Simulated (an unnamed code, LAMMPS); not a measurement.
# Settings and their price: glassy 54SiO2-18MgO-26ZnO-3NiO (mol %) (99 atoms)

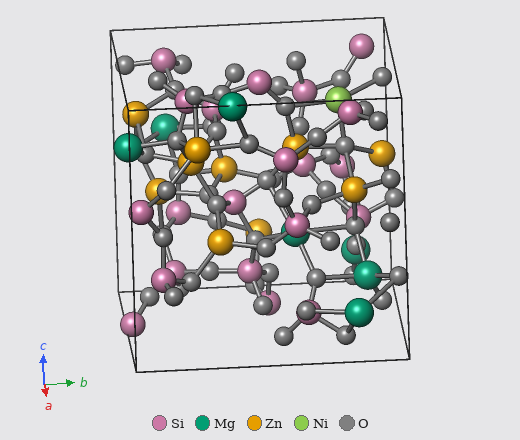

The cell (silicon pink, magnesium teal, zinc orange, nickel green, oxygen grey). Bonds to atoms that aren't drawn are left out.

Density of this cell: 3.09 g/cm³. The cell holds 99 atoms: 21 Si, 7 Mg, 10 Zn, 1 Ni and 60 O. Its edges and angles: a = 10.931 Å, b = 10.931 Å, c = 10.931 Å, α = 90.0°, β = 90.0°, γ = 90.0°. 99 atoms (21 Si, 7 Mg, 10 Zn, 1 Ni, 60 O) placed at random at 2.94 g/cm³, melted at 4000 K for 10 ps at fixed volume with the Morse and Coulomb pair potential with partial charges (Pedone, Malavasi, Menziani, Cormack and Segre, J. Phys. Chem. B 110, 11780 (2006)). Quenched from 4000 K to 300 K at 10 K/ps and fixed volume, held 10 ps at zero pressure.

Geometry: as in the input.

Reference run: Kohn-Sham DFT, PBE, PAW (set soft_2), plane waves (unnamed code), cutoff 420 eV, Γ point, fermi-dirac smearing of 0.05 eV, spin polarised, started with a moment on one atom, ending at 2.0 μB in the cell.

* r.m.s. force component: 1.326 eV/Å
* pressure: 5.15 GPa
* gap (highest filled to lowest empty level): 0.8237 eV
* SCF cycles: 23
* time: 9.3 min on 4 threads of Intel Xeon Platinum 8175M at 2.50GHz (Skylake/Cascade Lake), shared host

Q: Estimate how much each variant changes the results, and its time and memory.
- accuracy high
- functional revPBE
- functional BLYP
- cutoff 250 eV
- cutoff 300 eV

Differences are against the plane-wave reference (Kohn-Sham DFT, PBE, PAW (set soft_2), plane waves), whose r.m.s. force component is 1.33 eV/Å. Energies are set beside the reference only for runs with its functional, potentials and electron count. The program adds a Pulay correction for the finite basis to its stress, so pressure follows the cutoff otherwise than in a code without one. Times are for 4 threads of Intel Xeon Platinum 8175M at 2.50GHz (Skylake/Cascade Lake), shared host. The reference's time includes Bader charges, ELF and grids, which some other runs skip.

```csv
run,"Δ force, r.m.s. (meV/Å)",share of r.m.s. force (%),Δ energy (meV/atom),Δ pressure (GPa),Δ gap (eV),cycles,time,host memory (GiB),moment (μB)
reference,-,-,-,-,-,23,9.3 min,3.2,2.0
accuracy high,0.009,7.0e-4,0,0,1.0e-4,26,84 s,3.5,2.0
functional revPBE,43.8,3.30,-,2.61,0.0387,22,70 s,3.2,2.0
functional BLYP,55.5,4.18,-,1.88,-0.0221,23,73 s,3.2,2.0
cutoff 250 eV,163,12.3,1251,1.60,-0.140,24,42 s,1.8,2.0
cutoff 300 eV,27.1,2.04,275,-0.152,-0.0377,26,52 s,2.2,2.0
```

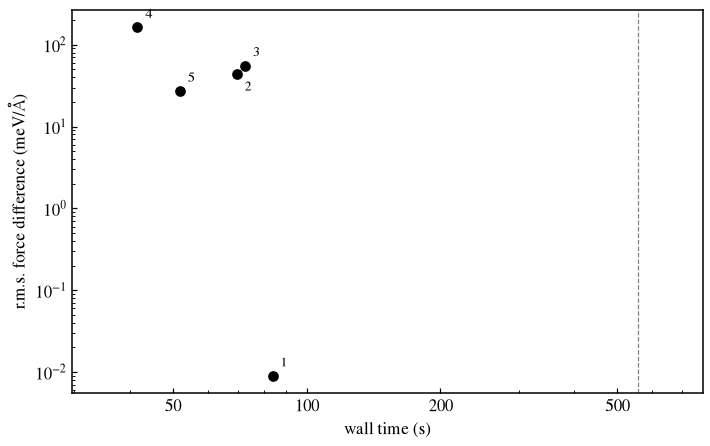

Force difference from the reference against wall time; the dashed line marks the reference's time. Points: 1 accuracy high; 2 functional revPBE; 3 functional BLYP; 4 cutoff 250 eV; 5 cutoff 300 eV.

Among the changes of functional, dispersion, potentials or spin set against this reference, functional BLYP moves the forces most, by 55 meV/Å r.m.s. (4.2 %). Among numerical settings the force difference runs from 0.009 meV/Å (accuracy high) to 163 meV/Å (cutoff 250 eV). The run was spin polarised, started with a moment on one atom, ending at 2.0 μB in the cell; that starting order needn't be the real material's, and it bears on forces, charges and levels. Without a Hubbard term or exact exchange, open shells on Ni are likely too delocalised.

[Logs are printed without paths, hosts, clocks, repeated set-up lines and the standing remarks that a program may print on its own settings, such as how far it seeks lower states.]

[Hosts, paths, dates, database ids (printed as entryN), source tags and the programs' standing remarks are cut or masked in the printed files.]
